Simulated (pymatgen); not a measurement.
# Two forms of Al₃V told apart by their powder lines

Al₃V is shown here in two structures: tetragonal I4/mmm with a = 3.741 Å and c = 8.238 Å, and cubic Pm3̄m with a = 3.905 Å; both cells were computed by DFT. Both X-ray powder patterns were calculated from the crystal structure from 1° to 50° for Mo Kα₁ radiation (0.7093 Å) (kinematic theory, neutral, spherical atoms, the atoms at rest). Only the 25 strongest lines are included.

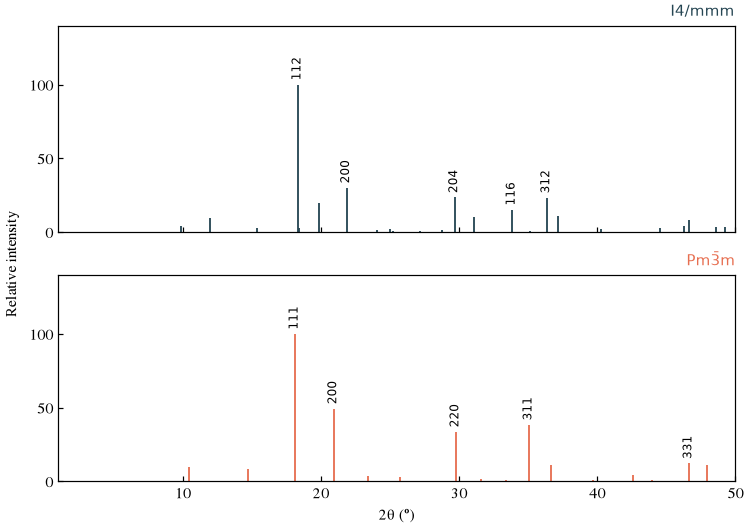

A line at 21.86° (30 %) points to I4/mmm: Pm3̄m has none within 0.6° of it. A line at 20.93° (49 %) points to Pm3̄m: I4/mmm has none within 0.6° of it. The I4/mmm form takes 14.4 Å³ an atom, the Pm3̄m form 14.9 Å³. The simulation doesn't tell which of the two is stable.

Measured cost of the runs behind these results (pymatgen, X-ray powder pattern, Al3V): 2 runs, 1.6 s each, on 1 thread of Arm Neoverse V1, shared host.
